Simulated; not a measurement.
# Nb (Im-3m): phonon-mediated transition temperature, part 2 of 2

Each step names its level of theory.

So far, log mean phonon energy ħω_log (meV): step 2 (electron–phonon run: PseudoDojo files) 12.7.

## Step 3: Coupling and resistivity: finite displacements

Finite displacements in a supercell are the other road to force constants and couplings; here with the base functional.

This step: DFT PBE, scalar-relativistic, plane waves, PAW.

input.yaml reads:

```yaml
crystal:
  lattice:
    - [-1.6545348056, 1.6545348056, 1.6545348056]
    - [1.6545348056, -1.6545348056, 1.6545348056]
    - [1.6545348056, 1.6545348056, -1.6545348056]
  atoms:
    - { symbol: Nb, position: [0.0, 0.0, 0.0] }
kpoints:
  mp_grid: { grid: [9, 9, 9] }
hamiltonian:
  xc: pbe
scf:
  occupations: { method: methfessel_paxton, width: 0.2 }
output:
  eigenvalues: true
phonons:
  method: fd
  supercell: [3, 3, 3]
  temperatures: { t_max: 1000, t_step: 50 }
  qpath:
    path:
      - [[0.0, 0.0, 0.0], [0.5, -0.5, 0.5], [0.0, 0.0, 0.5], [0.0, 0.0, 0.0], [0.25, 0.25, 0.25], [0.5, -0.5, 0.5]]
      - [[0.25, 0.25, 0.25], [0.0, 0.0, 0.5]]
    npoints: 10
  electrical_resistivity:
    mesh: [16, 16, 16]
    temperatures: [20.0, 50.0, 80.0, 100.0, 150.0, 200.0, 273.0, 300.0, 400.0, 500.0, 600.0, 800.0]
  superconductivity: { mesh: [16, 16, 16], eliashberg_equations: false }
```

Started as:

```sh
$ dft run input.yaml --threads 4 --pin off --max-ram 10240MiB --backend cpu --events-out ev --progress --plain --runs-dir out
```

Numbers of over 12 decimals in the logs are rounded to 6 here.

The log of the run:

```text
[...]
Crystal: 27 atoms, lattice volume = 489.161 Å³
Basis set: ecut = 420 eV, 9597 PW (Γ), exchange–correlation on 120×120×120 points (8 copies of the dense FFT grid, shifted against one another)
Bands: 297, of which v1, the nominal top of the filled ones, is band 176 counted from 1 (175 counted from 0)
Symmetry: 1296 space group operations
k-points: 4 of 27
[...]
SCF iter   1: F=—  HF=-122911.930771 eV  |F-HF|=—  |Δ(HF+E_count)|=         —  Δρ=1.61e-8  dr2=1.22e-12  ethr=1.00e-12  ⟨swp⟩=3.0  Hψ=2724  notcnv=0
[...]
SCF iter   2: F=-122911.930771 eV  HF=-122911.930771 eV  |F-HF|=5.82e-11  |Δ(HF+E_count)|=  1.46e-11  S|Δr|=    0.00e0  Δρ=9.23e-9  dr2=4.12e-13  ethr=1.00e-12  ⟨swp⟩=3.5  Hψ=1951  notcnv=0
SCF 1 converged in 2 iterations: F = -122911.930771 eV  dr2 = 4.12e-13
[...]
Symmetry: 8 space group operations
k-points: 6 of 27 (time reversal used)
iter 1 solved again at ethr=2.94e-8 eV; its pass at ethr=3.10e-3 eV (dr2=1.03e-4 eV) is discarded
[...]
SCF iter   7: F=-122911.930746 eV  HF=-122911.930746 eV  |F-HF|=2.91e-11  |Δ(HF+E_count)|=  2.91e-11  S|Δr|=    0.00e0  Δρ=9.56e-9  dr2=6.32e-13  ethr=1.00e-12  ⟨swp⟩=4.0  Hψ=4946  notcnv=0
SCF 2 converged in 7 iterations: F = -122911.930746 eV  dr2 = 6.32e-13
[...]
Crystal: 1 atoms, lattice volume = 18.117 Å³
Basis set: ecut = 420 eV, 369 PW (Γ), exchange–correlation on 40×40×40 points (8 copies of the dense FFT grid, shifted against one another)
Bands: 11, of which v1, the nominal top of the filled ones, is band 7 counted from 1 (6 counted from 0)
Symmetry: 48 space group operations
k-points: 35 of 729
[...]
SCF iter   1: F=—  HF=-4552.293952 eV  |F-HF|=—  |Δ(HF+E_count)|=         —  Δρ=3.73e-3  dr2=1.74e-3  ethr=1.77e-3  ⟨swp⟩=4.9  Hψ=2064  notcnv=0
[...]
SCF iter   6: F=-4552.293732 eV  HF=-4552.293732 eV  |F-HF|=1.73e-11  |Δ(HF+E_count)|=  4.54e-10  S|Δr|=    0.00e0  Δρ=8.58e-7  dr2=2.87e-11  ethr=1.00e-12  ⟨swp⟩=3.0  Hψ=915  notcnv=0
SCF 3 converged in 6 iterations: F = -4552.293732 eV  dr2 = 2.87e-11
[...]
NSCF: frozen V_eff on 35 k-points
[...]
SCF converged after 2 iterations
[...]
Free energy (F): -122911.930771 eV
[...]
Internal energy: -122911.887170 eV  (E = F + TS)
E sigma→0 (E₀):  -122911.919870 eV
Entropy (-TS):   -0.043601 eV (-1.615 meV/atom)
Fermi energy:    17.657675 eV
[...]
--- Band table (eV) ---
  k-point 0: bands = [... 172 lower, 18.0682, 18.0682, 18.0682, 18.0682, 18.0682, 18.0682, 18.0682, 18.0682, ... 117 higher]
  k-point 1: bands = [... 172 lower, 17.6415, 17.6415, 17.6415, 17.6415, 17.7302, 17.9320, 18.1788, 18.1788, ... 117 higher]
  k-point 2: bands = [... 172 lower, 17.4505, 17.4668, 17.4668, 17.4668, 17.6527, 17.6527, 17.6527, 18.0164, ... 117 higher]
  k-point 3: bands = [... 172 lower, 17.5069, 17.5924, 17.5924, 17.5924, 17.5924, 17.9722, 17.9722, 18.0213, ... 117 higher]
--- Phonons: 1 displaced member + reference (amplitude 0.0025 Å, Σ member SCF iterations 7) ---
  symmetry images taken by strict's conditions (phonons.symmetry_images: auto; settled by the scattering of the electrons by the phonons, which is asked for)
  ASR residual: 8.771e-5 → 0.000e0 eV/Å²; symmetrization residual: 1.221e-15 eV/Å²
  largest component of a force at the reference: 1.0e-28 eV/Å
  ASR residual per site (eV/Å²): 8.77e-5
  Γ frequencies (cm⁻¹): 0.00 0.00 0.00
[...]
--- Electrical resistivity: potentials and phonons of a 3×3×3 supercell ---
[...]
at the Fermi level of each mesh (of a tensor a third of its trace):
[...]
16×16×16                     0.7491              9.0621    1.4577    1.3466          11.903
          8×8×8                     0.6324              8.3972    1.2389    1.1559          11.329
          4×4×4                     0.5194              5.3418    0.8043    1.0418          15.547
  resistivity on the deck's mesh, µΩ·cm:
[...]
20.00     7.8323e-2              no     7.8323e-2     7.8323e-2     7.8323e-2       1.4465e-1         9.2182e-2
     50.00      1.2047e0              no      1.2047e0      1.2047e0      1.2047e0        1.4771e0          1.2514e0
     80.00      3.3240e0             yes      3.3240e0      3.3240e0      3.3240e0        3.6278e0          3.4273e0
    100.00      4.8426e0             yes      4.8426e0      4.8426e0      4.8426e0        5.1332e0          4.9955e0
    150.00      8.5207e0             yes      8.5207e0      8.5207e0      8.5207e0        8.8162e0          8.8021e0
    200.00      1.2022e1             yes      1.2022e1      1.2022e1      1.2022e1        1.2378e1          1.2427e1
    273.00      1.6978e1             yes      1.6978e1      1.6978e1      1.6978e1        1.7476e1          1.7557e1
    300.00      1.8788e1             yes      1.8788e1      1.8788e1      1.8788e1        1.9350e1          1.9429e1
    400.00      2.5431e1             yes      2.5431e1      2.5431e1      2.5431e1        2.6279e1          2.6302e1
    500.00      3.2013e1              no      3.2013e1      3.2013e1      3.2013e1        3.3219e1          3.3109e1
    600.00      3.8531e1              no      3.8531e1      3.8531e1      3.8531e1        4.0175e1          3.9849e1
    800.00      5.1328e1              no      5.1328e1      5.1328e1      5.1328e1        5.4108e1          5.3083e1
[...]
vibrations of 27 cells: unjudged by the run; compare a larger repeat
[...]
--- Superconductivity: potentials and phonons of a 3×3×3 supercell ---
[...]
mesh         λ    ħω_log (meV)  μ* declared at (meV)
       16×16×16    1.4577          11.903               15.264
          8×8×8    1.2389          11.329               15.030
          4×4×4    0.8043          15.547               16.686
  λ by the species' shares of the modes' patterns: Nb 1.4577
[...]
0.08     16.246        18.497             -             -             -             -              -
      0.10     15.318        17.239             -             -             -             -              -
      0.12     14.390        16.034             -             -             -             -              -
      0.13     13.927        15.448             -             -             -             -              -
      0.14     13.465        14.873             -             -             -             -              -
      0.16     12.544        13.751             -             -             -             -              -
      0.20     10.724        11.609             -             -             -             -              -
[...]
vibrations of 27 cells: unjudged by the run; compare a larger repeat
[...]
```

Run time: 61 s. Hardware: 4 threads of Intel Xeon Platinum 8488C (Sapphire Rapids), shared host; peak memory 3.1 GiB.

This step gave:

| Quantity | Value |
| --- | --- |
| volume per atom | 18.12 Å³ |
| zero point energy | 0.02748 eV/cell |
| highest frequency, solved or plainly interpolated | 207.4 cm⁻¹ |
| Debye temperature (second moment) | 281 K |
| resistivity at 300 K | 18.79 μΩ cm |
| coupling constant λ | 1.458 |
| density of states at the Fermi level | 0.7491 states/eV a spin and cell |
| log mean phonon energy ħω_log | 11.9 meV |
| transport coupling constant λ_tr | 1.347, 1.347, 1.347 (xx, yy, zz) |
| Drude plasma energy | 9.062, 9.062, 9.062 eV (xx, yy, zz) |
| resistivity times mean free path | 3.986, 3.986, 3.986 × 10⁻¹⁶ Ω m² (xx, yy, zz) |
| second-moment phonon energy ħω₂ | 15.26 meV |
| coupling λ by branch | 0.734, 0.408, 0.316 (branches by rank of frequency) |

Transition temperatures:

```csv
μ*,McMillan Tc (K),Allen–Dynes Tc (K)
0.08,16.2,18.5
0.1,15.3,17.2
0.12,14.4,16
0.13,13.9,15.4
0.14,13.5,14.9
0.16,12.5,13.8
0.2,10.7,11.6
```

## Step 4: Electron–phonon run: r2SCAN at its own relaxed cell

The functional sets the lattice constant, the bands and the force constants.

This step: DFT r2SCAN, scalar-relativistic, plane waves, PAW.

Changes to input.yaml since step 3:

```diff
@@ -2,5 +2,5 @@
   lattice:
-    - [-1.6545348056, 1.6545348056, 1.6545348056]
-    - [1.6545348056, -1.6545348056, 1.6545348056]
-    - [1.6545348056, 1.6545348056, -1.6545348056]
+    - [-1.6501467309, 1.6501467309, 1.6501467309]
+    - [1.6501467309, -1.6501467309, 1.6501467309]
+    - [1.6501467309, 1.6501467309, -1.6501467309]
   atoms:
@@ -10,3 +10,3 @@
 hamiltonian:
-  xc: pbe
+  xc: r2scan
 scf:
@@ -16,4 +16,4 @@
 phonons:
-  method: fd
-  supercell: [3, 3, 3]
+  method: dfpt
+  qmesh: [3, 3, 3]
   temperatures: { t_max: 1000, t_step: 50 }
```

The log of the run:

```text
[...]
Crystal: 1 atoms, lattice volume = 17.973 Å³
Basis set: ecut = 500 eV, 459 PW (Γ), exchange–correlation on 120×120×120 points (125 copies of the dense FFT grid, shifted against one another)
Bands: 11, of which v1, the nominal top of the filled ones, is band 7 counted from 1 (6 counted from 0)
Symmetry: 48 space group operations
k-points: 75 of 729 (irreducible under 8 space group operations, time reversal used)
[...]
SCF iter   1: F=—  HF=-4563.641847 eV  |F-HF|=—  |Δ(HF+E_count)|=         —  Δρ=1.04e-2  dr2=1.50e-2  dr2_τ=9.61e-3  ethr=1.77e-3  ⟨swp⟩=5.0  Hψ=4820  notcnv=0
[...]
SCF iter   8: F=-4563.639657 eV  HF=-4563.639657 eV  |F-HF|=9.09e-13  |Δ(HF+E_count)|=  1.82e-12  S|Δr|=    0.00e0  Δρ=3.15e-8  dr2=8.14e-14  dr2_τ=1.36e-14  ethr=1.00e-12  ⟨swp⟩=5.5  Hψ=2959  notcnv=0
SCF 1 converged in 8 iterations: F = -4563.639657 eV  dr2 = 8.14e-14
[...]
DFPT response loops at Γ: preconditioner auto → Kerker (q_TF=auto, 2.585 Å⁻¹) (partly filled bands, converged f_vac=0.000); β = 1.00, the filter's whole step (`scf.mixing.beta` (0.50) is not read by the response loops under this deck's `scf.mixing.preconditioner`; to damp them name `kerker` or `kerker_dos`, under which they read `scf.mixing.beta`, and type it under 1.00, their step now; both keys bind the ground state too); Broyden in place of MSR1
[...]
k-points: 35 of 729
SCF iter   1: F=—  HF=-4563.641857 eV  |F-HF|=—  |Δ(HF+E_count)|=         —  Δρ=1.04e-2  dr2=1.51e-2  dr2_τ=9.60e-3  ethr=1.77e-3  ⟨swp⟩=5.0  Hψ=2237  notcnv=0
[...]
SCF iter   8: F=-4563.639657 eV  HF=-4563.639657 eV  |F-HF|=1.82e-12  |Δ(HF+E_count)|=  9.09e-13  S|Δr|=    0.00e0  Δρ=3.17e-8  dr2=8.97e-14  dr2_τ=9.82e-15  ethr=1.00e-12  ⟨swp⟩=2.0  Hψ=749  notcnv=0
SCF 2 converged in 8 iterations: F = -4563.639657 eV  dr2 = 8.97e-14
[...]
SCF converged after 8 iterations
[...]
Free energy (F): -4563.639657 eV
[...]
Internal energy: -4563.637743 eV  (E = F + TS)
E sigma→0 (E₀):  -4563.639179 eV
Entropy (-TS):   -0.001915 eV (-1.915 meV/atom)
Fermi energy:    17.773318 eV
[...]
--- Band table (eV; the first three rows and the last of 75) ---
  k-point 0: bands = [... 3 lower, -12.8942, 11.5103, 18.2233, 18.2233, 18.2233, 21.3487, 21.3487, 32.5379]
  k-point 1: bands = [... 3 lower, -12.8958, 12.0308, 17.9038, 18.1145, 18.7282, 20.9272, 21.3516, 32.9236]
  k-point 2: bands = [... 3 lower, -12.9000, 13.2623, 17.1945, 17.7195, 20.1616, 20.7135, 21.4456, 32.9958]
  k-point 74: bands = [... 3 lower, -13.8519, 14.0206, 14.1008, 22.7804, 22.7804, 23.4150, 26.6664, 28.4828]
--- Phonons (Γ-DFPT): 1 representative perturbation + reference, on 75 of 729 k-points (Σ response iterations 8) ---
  k mesh reduced under 8 symmetry operations, with k and −k counted as one. Each operation leaves every solved perturbation unchanged. A smaller set is not considered because the functional reads the kinetic-energy density
  ASR residual: 1.845e-4 → 0.000e0 eV/Å²; symmetrization residual: 1.355e-19 eV/Å²
  ASR residual per site (eV/Å²): 1.84e-4
  Γ frequencies (cm⁻¹): 0.00 0.00 0.00
--- Phonons (arbitrary-q DFPT): 4 irreducible q on the 3×3×3 mesh ---
[...]
interpolated dispersion: 62 rows × 3 modes
[...]
--- Electrical resistivity: potentials and phonons of a 3×3×3 supercell ---
[...]
at the Fermi level of each mesh (of a tensor a third of its trace):
[...]
16×16×16                     0.7022              9.3461    1.6114    1.5032          12.003
          8×8×8                     0.6091              8.6511    1.4134    1.3267          11.474
          4×4×4                     0.4710              5.4489    0.8657    1.1170          15.418
  resistivity on the deck's mesh, µΩ·cm:
[...]
20.00     8.1269e-2              no     8.1269e-2     8.1269e-2     8.1269e-2       1.5357e-1         9.3599e-2
     50.00      1.2849e0              no      1.2849e0      1.2849e0      1.2849e0        1.5789e0          1.3195e0
     80.00      3.5100e0              no      3.5100e0      3.5100e0      3.5100e0        3.8354e0          3.5783e0
    100.00      5.0990e0              no      5.0990e0      5.0990e0      5.0990e0        5.4123e0          5.2022e0
    150.00      8.9524e0              no      8.9524e0      8.9524e0      8.9524e0        9.2770e0          9.1507e0
    200.00      1.2634e1              no      1.2634e1      1.2634e1      1.2634e1        1.3027e1          1.2925e1
    273.00      1.7870e1              no      1.7870e1      1.7870e1      1.7870e1        1.8414e1          1.8290e1
    300.00      1.9787e1              no      1.9787e1      1.9787e1      1.9787e1        2.0398e1          2.0255e1
    400.00      2.6856e1              no      2.6856e1      2.6856e1      2.6856e1        2.7753e1          2.7495e1
    500.00      3.3892e1              no      3.3892e1      3.3892e1      3.3892e1        3.5136e1          3.4700e1
    600.00      4.0896e1              no      4.0896e1      4.0896e1      4.0896e1        4.2548e1          4.1871e1
    800.00      5.4739e1              no      5.4739e1      5.4739e1      5.4739e1        5.7432e1          5.6039e1
[...]
vibrations of 27 cells: unjudged by the run; compare a larger repeat
[...]
--- Superconductivity: potentials and phonons of a 3×3×3 supercell ---
[...]
mesh         λ    ħω_log (meV)  μ* declared at (meV)
       16×16×16    1.6114          12.003               15.218
          8×8×8    1.4134          11.474               15.003
          4×4×4    0.8657          15.418               16.598
  λ by the species' shares of the modes' patterns: Nb 1.6114
[...]
0.08     17.869        20.718             -             -             -             -              -
      0.10     16.947        19.397             -             -             -             -              -
      0.12     16.023        18.135             -             -             -             -              -
      0.13     15.560        17.523             -             -             -             -              -
      0.14     15.098        16.922             -             -             -             -              -
      0.16     14.174        15.751             -             -             -             -              -
      0.20     12.337        13.516             -             -             -             -              -
[...]
vibrations of 27 cells: unjudged by the run; compare a larger repeat
[...]
```

Wall time 86 s (4 threads); peak memory 2.8 GiB; 5.4 min of CPU time.

Numbers from this step:

```yaml
volume_per_atom: 17.97 Å³
zero_point_energy: 0.02737 eV/cell
highest_frequency_solved_or_plainly_interpolated: 209 cm⁻¹
debye_temperature_second_moment: 280 K
resistivity_at_300_k: 19.79 μΩ cm
coupling_constant_lambda: 1.611
density_of_states_at_the_fermi_level: 0.7022 states/eV a spin and cell
log_mean_phonon_energy_omega_log: 12 meV
transport_coupling_constant_lambda_tr: 1.503, 1.503, 1.503 (xx, yy, zz)
drude_plasma_energy: 9.346, 9.346, 9.346 eV (xx, yy, zz)
resistivity_times_mean_free_path: 3.955, 3.955, 3.955 × 10⁻¹⁶ Ω m² (xx, yy, zz)
second_moment_phonon_energy_omega: 15.22 meV
coupling_lambda_by_branch: 0.834, 0.435, 0.342 (branches by rank of frequency)
```

Transition temperatures:

```csv
μ*,McMillan Tc (K),Allen–Dynes Tc (K)
0.08,17.9,20.7
0.1,16.9,19.4
0.12,16,18.1
0.13,15.6,17.5
0.14,15.1,16.9
0.16,14.2,15.8
0.2,12.3,13.5
```

The Eliashberg function α²F by phonon energy; read off at these points:

```csv
phonon energy (meV),α²F,α²F tr
1.0,2.5e-4,1.5e-5
2.0,0.00674,0.00115
3.0,0.0388,0.0147
4.0,0.165,0.103
5.0,0.171,0.125
6.0,0.214,0.173
7.0,0.252,0.225
8.0,0.255,0.233
9.0,0.279,0.259
10.0,0.289,0.267
11.0,0.296,0.269
12.0,0.324,0.292
13.0,0.369,0.335
14.0,0.552,0.576
15.0,0.819,0.917
16.0,1.13,1.27
16.9,1.19,1.21
17.0,1.12,1.12
18.0,0.701,0.743
19.0,0.550,0.549
20.0,0.450,0.422
21.0,0.511,0.475
22.0,0.803,0.747
22.7,1.09,0.944
23.0,0.987,0.848
23.3,1.13,1.06
24.0,0.642,0.646
25.0,0.117,0.116
26.0,0.103,0.0932
27.0,0.0276,0.0254
```

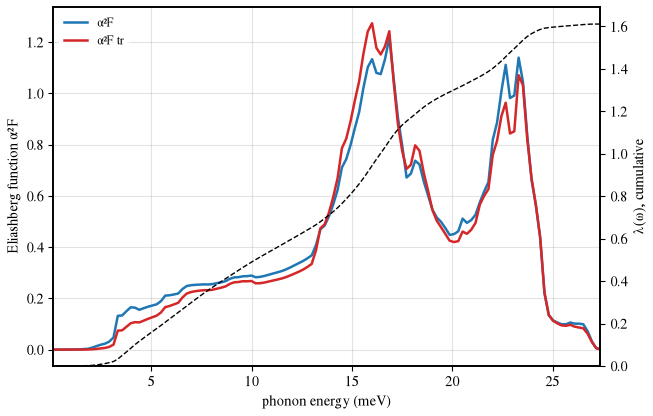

Eliashberg function α²F, plotted against phonon energy. The dashed line is the running λ.

## Step 5: Outcome

```
meshes                        : q 3×3×3, k 9×9×9, scattering 16×16×16
coupling constant λ           : 1.61
log mean phonon energy ħω_log : 12 meV
Allen–Dynes Tc at μ* = 0.1    : 19.4 K
Allen–Dynes Tc at μ* = 0.13   : 17.5 K
```

In words: In the last run (r2SCAN, q 3×3×3, k 9×9×9, scattering 16×16×16), with λ = 1.6 and ħω_log = 12 meV, Tc at μ* = 0.13 is 16 K by McMillan's formula and 18 K by Allen and Dynes's. Raising μ* from 0.10 to 0.16 lowers the Allen–Dynes value from 19 to 16 K. By the run's own test λ is not converged in the fine mesh: it moves by 12 % between the two finest, and by up to 16 % in the other runs. The run's transport test calls it not converged in the mesh; ρ(300 K) moves by 3 % in the component that moves most. λ of these runs moves by 12 to 16 % between their two finest meshes, and Tc by more, so small gaps between the runs or to the measured value rank nothing. These meshes are coarse. Over the runs, λ takes the values 1.39, 1.46 and 1.61, in the order shown. μ* is a typed number, phonons are harmonic, and spin fluctuations are left out; at μ* = 0.13 McMillan's formula turns 1 % in λ into about 0.96 % in Tc.

Computed beside measured:

| quantity | measured | Allen–Dynes, PBE, q 3×3×3, fine 16×16×16, PseudoDojo files | Allen–Dynes, PBE, q 3×3×3, fine 16×16×16, displacements | Allen–Dynes, r2SCAN, q 3×3×3, fine 16×16×16 |
| --- | --- | --- | --- | --- |
| superconducting transition temperature (μ* = 0.13) (kelvin) | 9.25 | 15.40 (+66.5 %) | 15.40 (+66.5 %) | 17.50 (+89.2 %) |

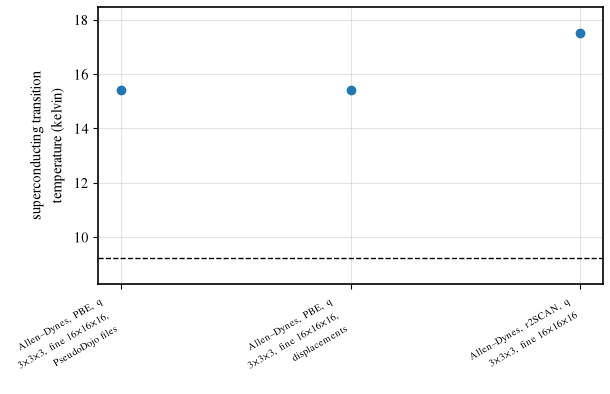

The superconducting transition temperature by level; the dashed line is the measured value.

Measured values from arxiv:cond-mat/0410302 (2005).

How well it matches: For the superconducting transition temperature, of the levels listed nearest comes Allen–Dynes, PBE, q 3×3×3, fine 16×16×16, PseudoDojo files (+66.5 %, a clear miss) and farthest Allen–Dynes, r2SCAN, q 3×3×3, fine 16×16×16 (+89.2 %, a clear miss). Limits of convergence are named above.

[Logs are printed without paths, hosts, clocks, repeated set-up lines and the standing remarks that a program may print on its own settings, such as how far it seeks lower states.]

[Hosts, paths, dates, database ids (printed as entryN), source tags and the programs' standing remarks are cut or masked in the printed files.]
